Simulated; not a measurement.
# Ti⁺: atomic calculation

System: the Ti⁺ ion in the configuration [Ar] 3d2 4s1 (3d3/2: 2).
Method: Dirac Kohn-Sham, PBE, spin-unpolarised, spherical densities, finite nucleus (the in-house radial solver).

## The input
```
Z 22
configuration [Ar] 3d2 4s1
relativity Dirac
functional pbe,pbe
spin unpolarised
j_filling energy
nucleus finite rms 3.5921 fm
c 137.035999084
```

Energies in input and log are in hartree, lengths in bohr (the nuclear radius in fm).

## Output
```
1s1/2   1   2.0000        -179.16781829
2s1/2   1   2.0000         -19.99246506
2p1/2   1   2.0000         -16.72885564
2p3/2   1   4.0000         -16.51669010
3s1/2   1   2.0000          -2.56833850
3p1/2   1   2.0000          -1.71125054
3p3/2   1   4.0000          -1.68710816
3d3/2   1   2.0000          -0.41834957
3d5/2   1   0.0000          -0.41656632
4s1/2   1   1.0000          -0.38023960
Etot -853.3033369501828
Ekin 861.6376893978048
Encl -2024.425709139819
Eh 351.26600498514154
Exc -41.78132219331029
err 2.2862937550855067e-09
it 14
```

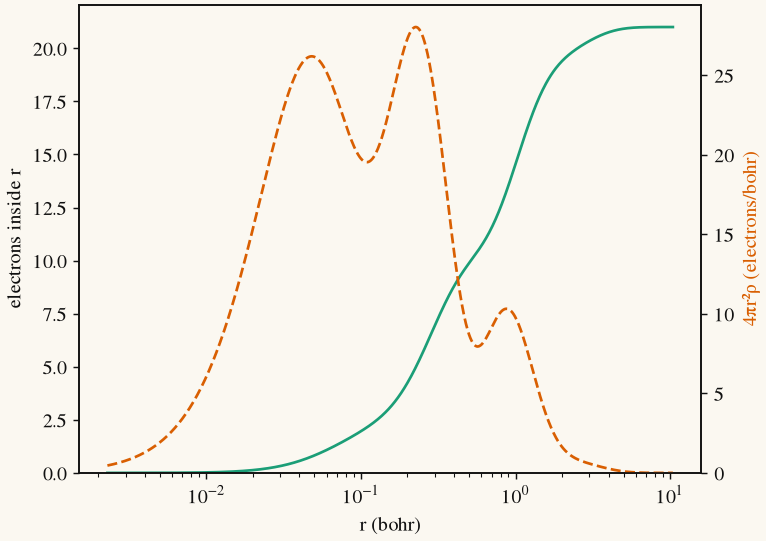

*The number of electrons inside radius r (solid) and the radial density 4πr²ρ (dashed).*

The count levels off at 21 electrons. Half of them lie within 0.576 bohr, 90 % within 1.76 bohr and 99 % within 4.16 bohr. The radial density has minima at 0.109 and 0.567 bohr, where the count stands at 2.1 and 10.4; these part the shells that the density resolves.

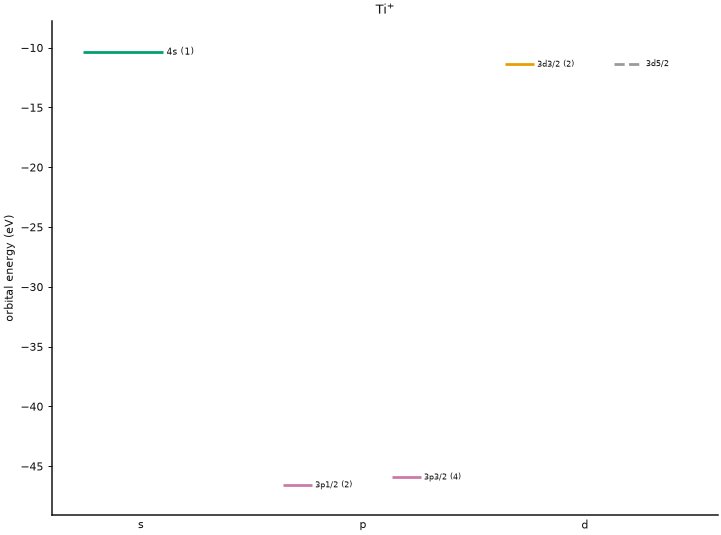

*The outer levels are drawn by angular momentum (occupations in brackets, the lower j at the left of each column, empty levels dashed).*

The highest occupied level is 4s at −10.3 eV. From the top down the occupied levels run 4s (−10.3 eV), 3d3/2 (−11.4 eV), 3p3/2 (−45.9 eV), 3p1/2 (−46.6 eV). The lowest empty level drawn is 3d5/2 at −11.3 eV, below the highest occupied one, so this filling isn't the aufbau one. Spin-orbit splittings: 3d 0.0485 eV, 3p 0.657 eV. The order isn't aufbau: the empty 3d5/2 level lies under the highest occupied one.

## Key numbers

| quantity | value |
| --- | --- |
| outcome | converged |
| total energy | −853.303337 hartree |
| kinetic energy | 861.637689 hartree |
| electron–nucleus energy | −2024.4257 hartree |
| Hartree energy | 351.266005 hartree |
| exchange–correlation energy | −41.781322 hartree |
| radius at density 0.001 e/bohr³ | 4.19 bohr |
| SCF iterations | 14 |
| hardware | 1 CPU thread, shared host |

Time and hardware: the run behind this took 0.09 s of wall time on one thread (processor not recorded).
